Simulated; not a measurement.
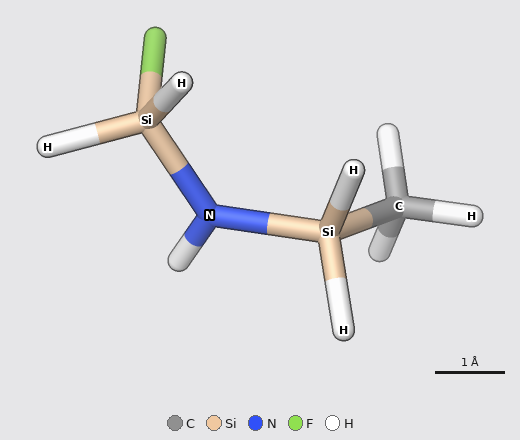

*The structure as given in the input (stick view, seen at a tilt).*

Bond lengths as drawn: C–H 1.11 Å, C–Si 1.88 Å, F–Si 1.65 Å, H–N 1.03 Å, H–Si 1.50 to 1.51 Å and N–Si 1.73 to 1.77 Å.

Geometry relaxation of CH8FNSi2 (part 1 of 2)

System: CH8FNSi2, SMILES C[SiH2]N[SiH2]F.
Method: RKS PBE0-D4/def2-TZVP.

The geometry: PBE-D4/def2-SVP start. Figures and captions count atoms from 1; the log counts them from 0 in places.

Output
```
Functional definition: PBE0
  name "PBE0"
  cite "Adamo & Barone, J. Chem. Phys. 110, 6158 (1999) doi:10.1063/1.478522"
  cite "Perdew, Burke & Ernzerhof, Phys. Rev. Lett. 77, 3865 (1996) doi:10.1103/PhysRevLett.77.3865"
  parent pbe
  parameter a = 0.25
  parameter kappa = 0.804
  parameter beta = 0.06672455060314922
  exchange = (1 - a)*pbe_x(kappa = kappa, mu = beta*pi^2/3) + a*exact_x
  correlation = pbe_c(beta = beta)
1379 factors; their error is unknown
mean field evaluation 1: about -21112.5068 eV, gradient 7.6e1 eV
mean field evaluation 2: about -21100.6694 eV, gradient 1.0e2 eV
mean field evaluation 4: about -21123.2650 eV, gradient 5.9e0 eV
mean field evaluation 8: about -21123.4163 eV, gradient 3.0e-1 eV
mean field evaluation 16: about -21123.4164 eV, gradient 2.0e-5 eV
mean field -21123.41637041 eV, -776.2712336467 hartree, gradient 2.0e-5 eV, S^2 0.000000; 0 other end points of the search recorded, 0 dependent functions left out
the calculation of the forces begins
reference -21123.41640746 eV, -776.2712350081 hartree; 29, 29 occupied and 186, 186 virtual orbitals, 1379 factors
relax step   1: F+E_penalty+E_count = -21123.65382949 eV  Δ(F+E_penalty+E_count) = +0.000e0 eV  max|allowed force component| = 1.209e0 eV/Å  Δτ_max = 0.0000 Å  (27 SCF iters, accepted)
these checks for a lower state are left out or cut short: starts, cluster_reference, orbital_swaps, neighbouring_geometries, increment
1379 factors; their error is unknown
mean field -21123.48454465 eV, -776.2737390039 hartree, gradient 8.6e-6 eV, S^2 0.000000; 0 other end points of the search recorded, 0 dependent functions left out
the calculation of the forces begins
reference -21123.48458147 eV, -776.2737403568 hartree; 29, 29 occupied and 186, 186 virtual orbitals, 1379 factors
relax step   2: F+E_penalty+E_count = -21123.72313597 eV  Δ(F+E_penalty+E_count) = -6.931e-2 eV  max|allowed force component| = 7.254e-1 eV/Å  Δτ_max = 0.0289 Å  (32 SCF iters, accepted)
these checks for a lower state are left out or cut short: starts, cluster_reference, orbital_swaps, neighbouring_geometries, increment
1379 factors; their error is unknown
mean field -21123.50095813 eV, -776.2743421881 hartree, gradient 8.2e-6 eV, S^2 0.000000; 0 other end points of the search recorded, 0 dependent functions left out
the calculation of the forces begins
reference -21123.50099477 eV, -776.2743435345 hartree; 29, 29 occupied and 186, 186 virtual orbitals, 1379 factors
relax step   3: F+E_penalty+E_count = -21123.74064639 eV  Δ(F+E_penalty+E_count) = -1.751e-2 eV  max|allowed force component| = 1.073e-1 eV/Å  Δτ_max = 0.0230 Å  (32 SCF iters, accepted)
these checks for a lower state are left out or cut short: starts, cluster_reference, orbital_swaps, neighbouring_geometries, increment
1379 factors; their error is unknown
mean field evaluation 32: about -21123.4259 eV, gradient 5.4e-4 eV
mean field -21123.50142214 eV, -776.2743592403 hartree, gradient 7.8e-6 eV, S^2 0.000000; 0 other end points of the search recorded, 0 dependent functions left out
the calculation of the forces begins
reference -21123.50145880 eV, -776.2743605875 hartree; 29, 29 occupied and 186, 186 virtual orbitals, 1379 factors
relax step   4: F+E_penalty+E_count = -21123.74099159 eV  Δ(F+E_penalty+E_count) = -3.452e-4 eV  max|allowed force component| = 1.685e-2 eV/Å  Δτ_max = 0.0078 Å  (32 SCF iters, accepted)
these checks for a lower state are left out or cut short: starts, cluster_reference, orbital_swaps, neighbouring_geometries, increment
1379 factors; their error is unknown
mean field -21123.50184238 eV, -776.2743746838 hartree, gradient 7.8e-6 eV, S^2 0.000000; 0 other end points of the search recorded, 0 dependent functions left out
the calculation of the forces begins
reference -21123.50187907 eV, -776.2743760320 hartree; 29, 29 occupied and 186, 186 virtual orbitals, 1379 factors
relax step   5: F+E_penalty+E_count = -21123.74119610 eV  Δ(F+E_penalty+E_count) = -2.045e-4 eV  max|allowed force component| = 3.013e-2 eV/Å  Δτ_max = 0.0151 Å  (31 SCF iters, accepted)
these checks for a lower state are left out or cut short: starts, cluster_reference, orbital_swaps, neighbouring_geometries, increment
1379 factors; their error is unknown
mean field -21123.50226864 eV, -776.2743903486 hartree, gradient 7.9e-6 eV, S^2 0.000000; 0 other end points of the search recorded, 0 dependent functions left out
the calculation of the forces begins
reference -21123.50230535 eV, -776.2743916976 hartree; 29, 29 occupied and 186, 186 virtual orbitals, 1379 factors
relax step   6: F+E_penalty+E_count = -21123.74135197 eV  Δ(F+E_penalty+E_count) = -1.559e-4 eV  max|allowed force component| = 3.222e-2 eV/Å  Δτ_max = 0.0217 Å  (31 SCF iters, accepted)
these checks for a lower state are left out or cut short: starts, cluster_reference, orbital_swaps, neighbouring_geometries, increment
1379 factors; their error is unknown
mean field -21123.50274812 eV, -776.2744079692 hartree, gradient 8.0e-6 eV, S^2 0.000000; 0 other end points of the search recorded, 0 dependent functions left out
the calculation of the forces begins
reference -21123.50278486 eV, -776.2744093190 hartree; 29, 29 occupied and 186, 186 virtual orbitals, 1379 factors
relax step   7: F+E_penalty+E_count = -21123.74149544 eV  Δ(F+E_penalty+E_count) = -1.435e-4 eV  max|allowed force component| = 1.196e-2 eV/Å  Δτ_max = 0.0309 Å  (31 SCF iters, accepted)
these checks for a lower state are left out or cut short: starts, cluster_reference, orbital_swaps, neighbouring_geometries, increment
1379 factors; their error is unknown
mean field evaluation 64: about -21123.5031 eV, gradient 8.0e-6 eV
mean field -21123.50308435 eV, -776.2744203251 hartree, gradient 8.0e-6 eV, S^2 0.000000; 0 other end points of the search recorded, 0 dependent functions left out
the calculation of the forces begins
reference -21123.50312108 eV, -776.2744216750 hartree; 29, 29 occupied and 186, 186 virtual orbitals, 1379 factors
relax step   8: F+E_penalty+E_count = -21123.74160806 eV  Δ(F+E_penalty+E_count) = -1.126e-4 eV  max|allowed force component| = 2.034e-2 eV/Å  Δτ_max = 0.0270 Å  (31 SCF iters, accepted)
these checks for a lower state are left out or cut short: starts, cluster_reference, orbital_swaps, neighbouring_geometries, increment
1379 factors; their error is unknown
mean field -21123.50321937 eV, -776.2744252872 hartree, gradient 7.8e-6 eV, S^2 0.000000; 0 other end points of the search recorded, 0 dependent functions left out
the calculation of the forces begins
reference -21123.50325611 eV, -776.2744266372 hartree; 29, 29 occupied and 186, 186 virtual orbitals, 1379 factors
relax step   9: F+E_penalty+E_count = -21123.74169487 eV  Δ(F+E_penalty+E_count) = -8.681e-5 eV  max|allowed force component| = 1.700e-2 eV/Å  Δτ_max = 0.0215 Å  (31 SCF iters, accepted)
these checks for a lower state are left out or cut short: starts, cluster_reference, orbital_swaps, neighbouring_geometries, increment
1379 factors; their error is unknown
mean field -21123.50321584 eV, -776.2744251575 hartree, gradient 7.8e-6 eV, S^2 0.000000; 0 other end points of the search recorded, 0 dependent functions left out
the calculation of the forces begins
reference -21123.50325258 eV, -776.2744265077 hartree; 29, 29 occupied and 186, 186 virtual orbitals, 1379 factors
relax step  10: F+E_penalty+E_count = -21123.74171816 eV  Δ(F+E_penalty+E_count) = -2.329e-5 eV  max|allowed force component| = 6.569e-3 eV/Å  Δτ_max = 0.0098 Å  (32 SCF iters, accepted)
these checks for a lower state are left out or cut short: starts, cluster_reference, orbital_swaps, neighbouring_geometries, increment
1379 factors; their error is unknown
mean field -21123.50321164 eV, -776.2744250029 hartree, gradient 1.3e-5 eV, S^2 0.000000; 0 other end points of the search recorded, 0 dependent functions left out
the calculation of the forces begins
reference -21123.50324838 eV, -776.2744263531 hartree; 29, 29 occupied and 186, 186 virtual orbitals, 1379 factors
relax step  11: F+E_penalty+E_count = -21123.74172642 eV  Δ(F+E_penalty+E_count) = -8.265e-6 eV  max|allowed force component| = 3.888e-3 eV/Å  Δτ_max = 0.0041 Å  (24 SCF iters, accepted)
1379 factors; their error is unknown
mean field evaluation 96: about -21123.5032 eV, gradient 4.0e-2 eV
```

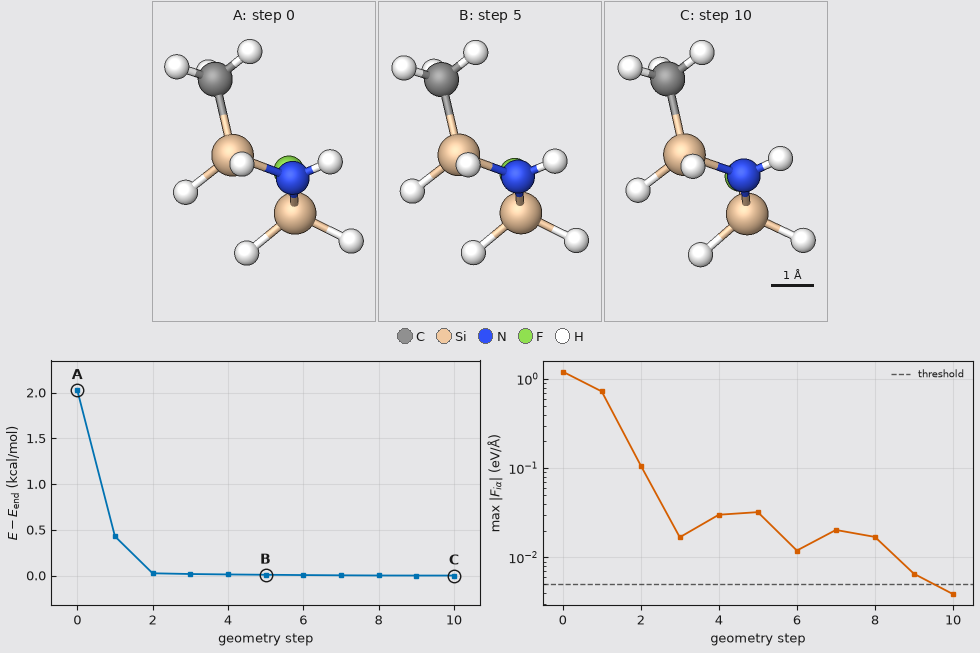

*Frames of the relaxation (ball-and-stick view, seen at an oblique angle) above the curves, on which the letters mark them (the first geometry is step 0 here and step 1 in the log).*

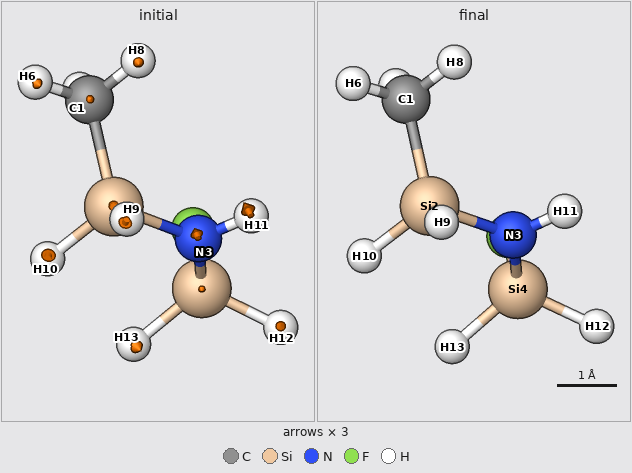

*Before (left) and after (right) the relaxation, at one scale (ball-and-stick view, seen at an oblique angle). The orange arrows give the displacements, magnified 3 times.*

The atom that moves furthest after the best rigid fit is F5 (0.13 Å). By element the largest moves are F 0.13 Å, H 0.11 Å, N 0.08 Å, Si 0.06 Å, C 0.04 Å. Among the contacts that change: Si4–F5 1.646 → 1.604 Å, Si2–N3 1.767 → 1.738 Å, N3–Si4 1.732 → 1.704 Å, C1–Si2 1.885 → 1.864 Å. Over 10 geometry steps the energy falls by 2.03 kcal/mol. Largest force component: 1.2 eV/Å at the start, 0.0039 eV/Å at the end. (Atoms are counted from 1 in the order of the input.)

```
mean field -21123.50321164 eV, -776.2744250029 hartree, gradient 1.6e-5 eV, S^2 0.000000; 1 other end points of the search recorded, 0 dependent functions left out
the calculation of the forces begins
reference -21123.50324838 eV, -776.2744263531 hartree; 29, 29 occupied and 186, 186 virtual orbitals, 1379 factors
Total energy: -21123.74176316 eV, -776.2831916098 hartree
Atom 0 at    -0.468814    -0.072976     2.087036 Å, force     0.000219     0.001578    -0.000627 eV/Å
Atom 1 at     0.178081     0.872145     0.616750 Å, force     0.000245    -0.000245     0.000153 eV/Å
Atom 2 at    -0.408189     0.251678    -0.897153 Å, force    -0.003888    -0.000734    -0.001658 eV/Å
Atom 3 at     0.435229    -0.671669    -2.054280 Å, force    -0.000072     0.001480    -0.000144 eV/Å
Atom 4 at     0.418196    -2.240155    -1.720944 Å, force     0.001477    -0.001140     0.000891 eV/Å
Atom 5 at    -0.073030     0.344800     3.016832 Å, force    -0.000007    -0.000134     0.000562 eV/Å
Atom 6 at    -0.177588    -1.124346     2.030475 Å, force     0.000269    -0.000414    -0.000153 eV/Å
Atom 7 at    -1.559760    -0.024621     2.137074 Å, force     0.000438     0.000076    -0.000055 eV/Å
Atom 8 at    -0.215090     2.302678     0.747290 Å, force    -0.000616    -0.000030     0.000606 eV/Å
Atom 9 at     1.659240     0.772835     0.542328 Å, force     0.000090    -0.000927     0.000621 eV/Å
Atom 10 at    -1.401052     0.351136    -1.060605 Å, force     0.002113     0.000812     0.000059 eV/Å
Atom 11 at    -0.223628    -0.529457    -3.372902 Å, force    -0.000561     0.000541    -0.000037 eV/Å
Atom 12 at     1.856907    -0.266650    -2.057103 Å, force     0.000294    -0.000864    -0.000218 eV/Å
Dipole moment:    -0.257802     0.233102     0.136813 e Å
```

Cost: the PBE0-D4/def2-TZVP relaxation behind this (13 atoms in its input) took 24 s of wall time on 4 threads of Intel Xeon Platinum 8581C. The command was `dft run in.yaml --threads 4 --pin off --events-out ev --progress --plain --max-ram 10444MiB`. The host was shared, and the program was a development build.
